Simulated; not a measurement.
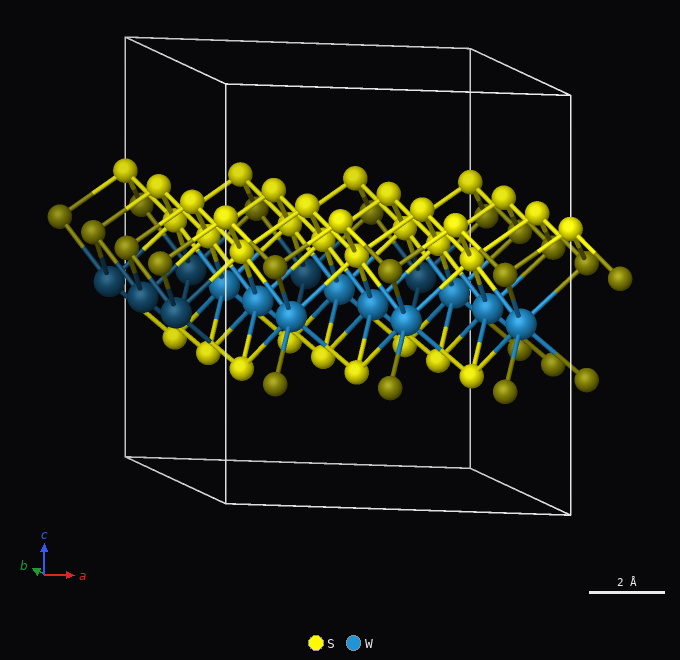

The structure as given in the input (ball-and-stick view of the 3 × 3 repeat of the cell, with the vacuum cut short, seen slightly off an axis; neighbours outside the cell are drawn fainter). An atom can appear more than once, as a periodic image. Near neighbours in the periodic cell (some may lie outside the picture): S has 3 W at 2.41 Å; W has 6 S at 2.41 Å; S has 3 S at 2.17 Å and 3 W at 2.41 Å; S has 3 S at 2.17 Å.

## Run report: WS3, geometry relaxation (part 1 of 3)

WS3 (slab, 4 atoms in the cell), computed with DFT PBE+D3(BJ), scalar-relativistic, plane waves, PAW, PAW set soft_1, spin-polarised.

The structure derives from an entry of the Crystallography Open Database. The input holds or restrains some coordinates. Forces given for the steps count only the free coordinates. Figures and captions count atoms from 1; the log counts them from 0 in places.

### Input file
```yaml
crystal:
  lattice:
    - [3.1595456682, 0.0, 0.0]
    - [-1.5797728341, 2.7362468131, 0.0]
    - [0.0, 0.0, 18.6521287165]
  atoms:
    - { symbol: S, position: [0.3333333333, 0.6666666667, 0.2144527341] }
    - { symbol: W, position: [0.6666666667, 0.3333333333, 0.2989505578] }
    - { symbol: S, position: [0.3333333333, 0.6666666667, 0.3834483895] }
    - { symbol: S, position: [1.0, 1.0, 0.4460684518], spin: 2.0 }
basis:
  ecutwfc: 420
kpoints:
  mp_grid: { grid: [9, 9, 1] }
hamiltonian:
  xc: pbe
  pseudopotentials: { kind: paw, paw: { folder: soft_1 } }
  dispersion: d3bj
scf:
  occupations: { method: gaussian, width: 0.05 }
output:
  forces: true
  eigenvalues: true
  populations: true
  write_density: true
  write_potential: true
  elf: true
  volumetric_format: npy
magnetization:
  spin_polarized: true
relax:
  adjacent_minimum: "off"
  f_tol: 0.025
  max_steps: 16
  constraints: [{ sites: [0, 1, 2] }, { sites: [3], fix: xy }]
efield:
  axis: 3
  dipole_correction: true
  ramp_width: 0.04
```

Hardware: 1 thread of Intel Xeon (Granite Rapids), 32 GiB of memory available, shared host.

Command:
```bash
dft run input.yaml --threads 1 --pin off --max-ram 3072MiB --backend cpu --events-out ev --progress --plain --runs-dir out
```

### The program's output
```
Engine: dft, x86_64-unknown-linux-gnu
Pseudopotentials: kind: paw
Pseudopotential: S, paw, valence charge 6, recommended cutoff 420 eV (normal), [file]
Pseudopotential: W, paw, valence charge 14, recommended cutoff 420 eV (normal), [file]
Functional definition: PBE
  parameter kappa = 0.804
  parameter beta = 0.06672455060314922
  exchange = pbe_x(kappa = kappa, mu = beta*pi^2/3)
  correlation = pbe_c(beta = beta)
Crystal: 4 atoms, lattice volume = 161.253 Å³
Basis set: ecut = 420 eV, 3135 PW (Γ), exchange–correlation on 48×48×250 points (8 copies of the dense FFT grid, shifted against one another)
Bands: 21, of which v1, the nominal top of the filled ones, is band 16 counted from 1 (15 counted from 0)
Symmetry: 6 space group operations
k-points: 12 of 81 (time reversal used)
Non-local potential: S, projectors of the file, l = 0: 2, l = 1: 2, l = 2: 1
Non-local potential: W, projectors of the file, l = 0: 3, l = 1: 2, l = 2: 2, l = 3: 1
PAW form: soft (Blöchl's): semilocal exchange-correlation on the pseudo side does not see the compensation charge
PAW one-centre angular grid: S, 110 points (default); XC on 64 Gauss nodes
PAW one-centre angular grid: W, 590 points (default); XC on 64 Gauss nodes
Initial density: superposition of atomic densities (neutral atoms: chi_scale 0, normalization atom)
Starting moments: Σ|m| = 2 μB on 1 of 4 sites
Initial wavefunctions: pseudopotential atomic-orbital guess
Functional: x = pbe(κ = 0.804, μ = 0.2195149727645171), c = pbe(β = 0.06672455060314922)
SCF iter   1: F=—  HF=-13091.219466 eV  |F-HF|=—  |Δ(HF+E_count)|=         —  Δρ=2.10e-2 (↑2.10e-2 ↓1.56e-2)  dr2=4.21e0  dr2_m=2.46e-1  M=0.887 μB ∫|m|=0.919 μB  β_m=0.54  ethr=3.10e-3  p=0.000 e·Å  D=4.31e-7 V/Å  ΔV_dip=-0.00 eV  dr2_dipole=6.81e-1  V_vac-E_F(+/−)=5.64/5.64 eV  ⟨swp⟩=11.8  Hψ=4121  notcnv=0
Mixer restart at iter 1: flushing history
efield: sawtooth ramp at fractional position 0.8103 (placed from the atoms, in the widest stretch of the axis that holds none; the zero of the levels goes with the place), width 0.0400; the density the first Hamiltonian is built on has a dipole p = 0.000 e·Å; the dipole correction subtracts the counter field D = 4.31e-7 V/Å, which shifts the + side's vacuum level by -0.00 eV against the − side's; the planar-averaged density in the ramp window peaks in size at 4.1e-7 e/Å³
preconditioner: auto → none  [insulator: Δε(μ)=0.056 eV  Ē_g=9.497 eV  σ=0.050 eV  W_gap=0.54  n_scr=12 (ndim 8)  ℏωp=14.3 eV  f_vac=0.577  D(μ)=3.05/eV (n_scr^D=10)  ε∞_Penn≈3.3]
SCF iter   2: F=—  HF=-13093.575079 eV  |F-HF|=—  |Δ(HF+E_count)|=    2.36e0  Δρ=3.04e-2 (↑2.25e-2 ↓3.04e-2)  dr2=7.02e1  dr2_m=9.27e-2  M=0.763 μB ∫|m|=0.789 μB  β_m=0.12  ethr=3.10e-3  p=0.331 e·Å  D=3.71e-1 V/Å  ΔV_dip=-6.92 eV  dr2_dipole=2.73e1  V_vac-E_F(+/−)=1.16/8.08 eV  ⟨swp⟩=5.8  Hψ=1568  notcnv=0  defer=16  recentre
preconditioner: auto → LDOS  [metal: Δε(μ)=0.022 eV  Ē_g=9.517 eV  σ=0.050 eV  W_gap=0.24  n_scr=12 (ndim 8)  ℏωp=14.3 eV  f_vac=0.580  D(μ)=5.26/eV (n_scr^D=44)]
spin=Collinear: LDOS preconditioning applied to the charge; magnetization (m = ρ↑ − ρ↓) channel mixes plain (no charge-response kernel on spin).
density mixer auto → msr1: a metal under ldos (density of states about μ 1.37 of a free-electron gas's, 12 screened modes)
SCF iter   3: F=—  HF=-13091.055303 eV  |F-HF|=—  |Δ(HF+E_count)|=    2.52e0  Δρ=1.73e-2 (↑1.73e-2 ↓1.40e-2)  dr2=1.45e0  dr2_m=1.98e-1  M=0.817 μB ∫|m|=0.847 μB  β_m=0.16  ethr=3.10e-3  p=0.033 e·Å  D=3.69e-2 V/Å  ΔV_dip=-0.69 eV  dr2_dipole=9.79e-2  V_vac-E_F(+/−)=5.23/5.92 eV  ⟨swp⟩=5.0  Hψ=1333  notcnv=0  defer=14
SCF iter   4: F=—  HF=-13091.202470 eV  |F-HF|=—  |Δ(HF+E_count)|=   1.47e-1  Δρ=1.23e-2 (↑1.23e-2 ↓1.16e-2)  dr2=4.92e-1  dr2_m=1.26e-1  M=0.632 μB ∫|m|=0.677 μB  β_m=0.23  ethr=3.10e-3  p=0.069 e·Å  D=7.79e-2 V/Å  ΔV_dip=-1.45 eV  dr2_dipole=5.21e-2  V_vac-E_F(+/−)=4.76/6.22 eV  ⟨swp⟩=2.3  Hψ=753  notcnv=0  defer=13
SCF iter   5: F=—  HF=-13091.607811 eV  |F-HF|=—  |Δ(HF+E_count)|=   4.05e-1  Δρ=5.99e-3 (↑5.25e-3 ↓5.99e-3)  dr2=6.26e-1  dr2_m=3.25e-2  M=0.358 μB ∫|m|=0.404 μB  β_m=0.57  ethr=1.54e-3  p=0.073 e·Å  D=8.18e-2 V/Å  ΔV_dip=-1.53 eV  dr2_dipole=2.97e-1  V_vac-E_F(+/−)=4.47/6.00 eV  ⟨swp⟩=3.2  Hψ=969  notcnv=0  defer=15
SCF iter   6: F=—  HF=-13091.676840 eV  |F-HF|=—  |Δ(HF+E_count)|=   6.90e-2  Δρ=3.64e-3 (↑3.64e-3 ↓2.44e-3)  dr2=1.90e-1  dr2_m=6.74e-3  M=0.271 μB ∫|m|=0.294 μB  β_m=0.56  ethr=1.54e-3  p=-0.027 e·Å  D=-3.04e-2 V/Å  ΔV_dip=0.57 eV  dr2_dipole=5.06e-2  V_vac-E_F(+/−)=5.55/4.98 eV  ⟨swp⟩=3.4  Hψ=848  notcnv=0  defer=14
SCF iter   7: F=—  HF=-13091.679855 eV  |F-HF|=—  |Δ(HF+E_count)|=         —  Δρ=1.48e-3 (↑1.48e-3 ↓1.07e-3)  dr2=1.92e-2  dr2_m=1.87e-3  M=0.134 μB ∫|m|=0.149 μB  β_m=0.56  ethr=5.93e-4  p=-0.030 e·Å  D=-3.32e-2 V/Å  ΔV_dip=0.62 eV  dr2_dipole=7.20e-3  V_vac-E_F(+/−)=5.64/5.02 eV  ⟨swp⟩=2.3  Hψ=790  notcnv=0  defer=16
SCF iter   8: F=—  HF=-13091.680987 eV  |F-HF|=—  |Δ(HF+E_count)|=   1.13e-3  Δρ=7.52e-4 (↑7.52e-4 ↓6.39e-4)  dr2=1.22e-2  dr2_m=5.13e-4  M=0.101 μB ∫|m|=0.111 μB  β_m=0.78  ethr=5.99e-5  p=-0.031 e·Å  D=-3.43e-2 V/Å  ΔV_dip=0.64 eV  dr2_dipole=5.72e-3  V_vac-E_F(+/−)=5.63/4.99 eV  ⟨swp⟩=2.4  Hψ=756  notcnv=0  defer=17
SCF iter   9: F=—  HF=-13091.680813 eV  |F-HF|=—  |Δ(HF+E_count)|=   1.74e-4  Δρ=3.70e-4 (↑3.70e-4 ↓3.46e-4)  dr2=4.72e-3  dr2_m=1.06e-4  M=0.063 μB ∫|m|=0.070 μB  β_m=0.77  ethr=3.82e-5  p=-0.025 e·Å  D=-2.77e-2 V/Å  ΔV_dip=0.52 eV  dr2_dipole=2.05e-3  V_vac-E_F(+/−)=5.53/5.01 eV  ⟨swp⟩=1.7  Hψ=541  notcnv=0  defer=17
SCF iter  10: F=—  HF=-13091.680634 eV  |F-HF|=—  |Δ(HF+E_count)|=   1.78e-4  Δρ=1.80e-4 (↑1.80e-4 ↓1.57e-4)  dr2=4.68e-4  dr2_m=3.07e-5  M=0.039 μB ∫|m|=0.043 μB  β_m=0.88  ethr=1.47e-5  p=-0.021 e·Å  D=-2.34e-2 V/Å  ΔV_dip=0.44 eV  dr2_dipole=1.98e-4  V_vac-E_F(+/−)=5.47/5.03 eV  ⟨swp⟩=2.1  Hψ=659  notcnv=0  defer=17
SCF iter  11: F=—  HF=-13091.680680 eV  |F-HF|=—  |Δ(HF+E_count)|=   4.63e-5  Δρ=7.90e-5 (↑7.90e-5 ↓7.55e-5)  dr2=1.79e-5  dr2_m=7.28e-6  M=0.017 μB ∫|m|=0.019 μB  β_m=0.92  ethr=1.46e-6  p=-0.019 e·Å  D=-2.14e-2 V/Å  ΔV_dip=0.40 eV  dr2_dipole=3.86e-6  V_vac-E_F(+/−)=5.45/5.05 eV  ⟨swp⟩=2.4  Hψ=818  notcnv=0  defer=17
SCF iter  12: F=—  HF=-13091.680697 eV  |F-HF|=—  |Δ(HF+E_count)|=   1.69e-5  Δρ=3.07e-5 (↑3.07e-5 ↓3.04e-5)  dr2=3.01e-6  dr2_m=1.08e-6  M=0.006 μB ∫|m|=0.007 μB  β_m=0.89  ethr=5.58e-8  p=-0.019 e·Å  D=-2.13e-2 V/Å  ΔV_dip=0.40 eV  dr2_dipole=1.60e-7  V_vac-E_F(+/−)=5.44/5.05 eV  ⟨swp⟩=3.4  Hψ=1157  notcnv=0  defer=17
SCF iter  13: F=—  HF=-13091.680700 eV  |F-HF|=—  |Δ(HF+E_count)|=   2.26e-6  Δρ=1.31e-5 (↑1.27e-5 ↓1.31e-5)  dr2=4.18e-7  dr2_m=1.71e-7  M=0.002 μB ∫|m|=0.002 μB  β_m=0.90  ethr=9.41e-9  p=-0.019 e·Å  D=-2.12e-2 V/Å  ΔV_dip=0.40 eV  dr2_dipole=2.36e-10  V_vac-E_F(+/−)=5.44/5.05 eV  ⟨swp⟩=2.6  Hψ=1012  notcnv=0  defer=17
SCF iter  14: F=—  HF=-13091.680700 eV  |F-HF|=—  |Δ(HF+E_count)|=   5.81e-7  Δρ=4.43e-6 (↑3.94e-6 ↓4.43e-6)  dr2=1.27e-7  dr2_m=9.88e-9  M=0.000 μB ∫|m|=0.000 μB  β_m=0.78  ethr=1.31e-9  p=-0.019 e·Å  D=-2.13e-2 V/Å  ΔV_dip=0.40 eV  dr2_dipole=1.02e-8  V_vac-E_F(+/−)=5.44/5.05 eV  ⟨swp⟩=3.2  Hψ=1185  notcnv=0  defer=17
SCF iter  15: F=-13091.680700 eV  HF=-13091.680700 eV  |F-HF|=6.09e-10  |Δ(HF+E_count)|=   1.04e-8  Δρ=1.79e-6 (↑1.79e-6 ↓1.77e-6)  dr2=1.44e-8  dr2_m=3.23e-9  M=-0.000 μB ∫|m|=0.000 μB  ethr=3.96e-10  p=-0.019 e·Å  D=-2.13e-2 V/Å  ΔV_dip=0.40 eV  dr2_dipole=3.26e-11  V_vac-E_F(+/−)=5.44/5.05 eV  ⟨swp⟩=16.8  Hψ=4846  notcnv=0
WARN: the starting moments were not kept: the SCF closed with an absolute magnetisation of 1.4e-4 μB, where they sum to 2 μB in size (1 site). That is at most 0.1 of that sum. Measured as dr2_m measures the in/out step, that magnetisation stands 2.3e-9 eV from none, at or under the dr2_threshold of 1.6e-5 eV: it is no larger than a step whose dr2_m would equal this threshold. The system may hold no moment; this SCF shows only that its start led to no more than that. To try another start: raise the starting moments (crystal.atoms[].spin, magnetization.per_species, magnetization.initial_magnetization, or on a non-collinear deck that types none of these the spinor_matrix: blocks that start its atoms; where the total moment is fixed, keep their sum and leave initial_magnetization as it is; typed ones take the place of any that the run laid by itself, positive ones on a crystal's lanthanoids without a Hubbard term where scf.initial_density.shell_occupations: [] is typed) or, if the notice of its spin-set hold's release reads "site moments contracting" or "site moments show no strong build", lengthen the hold (scf.mixing.spin_hold: { on: { confirm: 4 } }). Each may lead to a state that holds a moment. A second SCF, from the converged charge density, with the starting moments and any scf.initial_density.shell_occupations laid on it anew, would have followed, and was not run: the deck does not ask for one (magnetization.retry_lost_moments is false, the default). To let it run, set magnetization.retry_lost_moments: true and run the deck again, where that key's refused combinations let it; where memory then withholds it, that run's warning says so.
SCF 1 converged in 15 iterations: F = -13091.680700 eV  dr2 = 1.44e-8
  greatest PAW one-centre occupation: 0.999 electrons in one spin orbital (limit 2), on the W atom at site 1 (counted from 0), in its partial waves of l = 0
relax step   1: F+E_penalty+E_count = -13091.68070017 eV  Δ(F+E_penalty+E_count) = +0.000e0 eV  max|allowed force component| = 6.075e0 eV/Å  Δτ_max = 0.0000 Å  (15 SCF iters, dr2 threshold 1.56e-5 eV, accepted)
Initial density: handed on by an earlier stage of this run
Starting moments: Σ|m| = 2 μB on 1 of 4 sites; this step starts from the density that it was given
Initial wavefunctions: those handed on with the density
iter 1 solved again at ethr=1.85e-4 eV; its pass at ethr=3.10e-3 eV (dr2=5.93e-2 eV) is discarded
```

Timing: the PBE+D3(BJ) relaxation behind this (4 atoms in its input) took 91 s on one thread of Intel Xeon 6975P-C (Granite Rapids). The machine was shared, and the program was a development build.
